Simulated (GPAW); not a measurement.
# GaP: electron bands

GaP (space group P6₃mc, No. 186), a = 3.842 Å and c = 6.333 Å. The plot shows bands calculated in GPAW with the LDA functional (a plane-wave cutoff of 450 eV). Dots are the computed points. Zero is the top of the valence band.

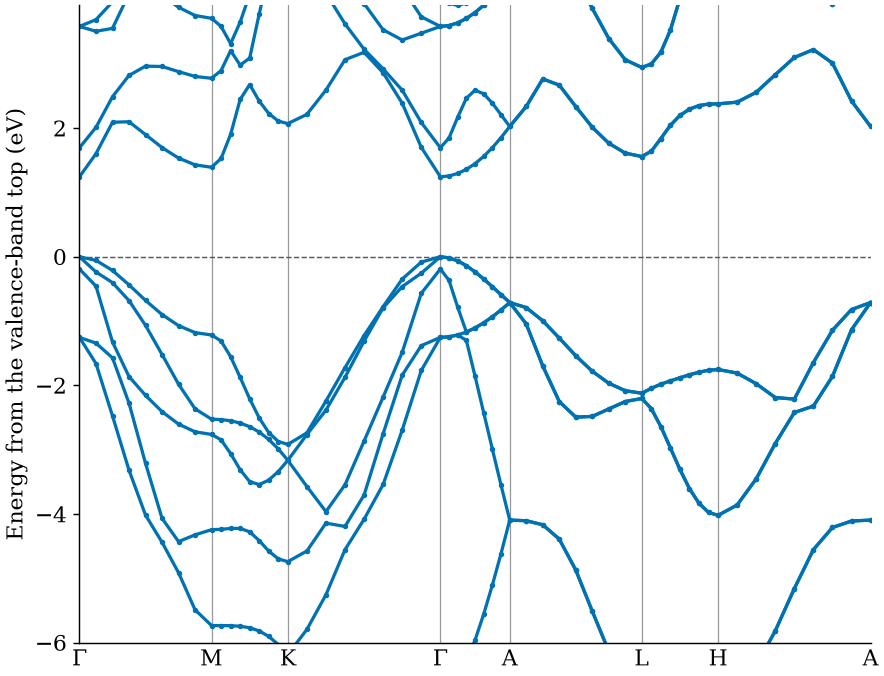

Both band edges lie at Γ on this path. The smallest gap on the path, 1.24 eV, is a vertical one to within 0.01 eV. Gaps from LDA tend to fall short of measured ones, often by a third or more.

```
point  highest filled (eV)  lowest empty (eV)  difference (eV)
    Γ                 0.00               1.24             1.24
    M                −1.22               1.39             2.61
    K                −2.92               2.07             4.99
    A                −0.71               2.03             2.74
    L                −2.12               1.56             3.68
    H                −1.75               2.38             4.13
```

Measured cost of this study's runs, whether or not they are used above (GPAW, LDA, GaP, 4 atoms, cutoff 450 eV), all on 4 MPI ranks of Arm Neoverse V1, shared host:

| run | k-mesh | wall time |
| --- | --- | --- |
| SCF | 6×6×4 | 4.8 s |
| bands | – | 8.4 s |

Each time is that of one step. Some steps read the files of earlier runs, which need not all be listed here.
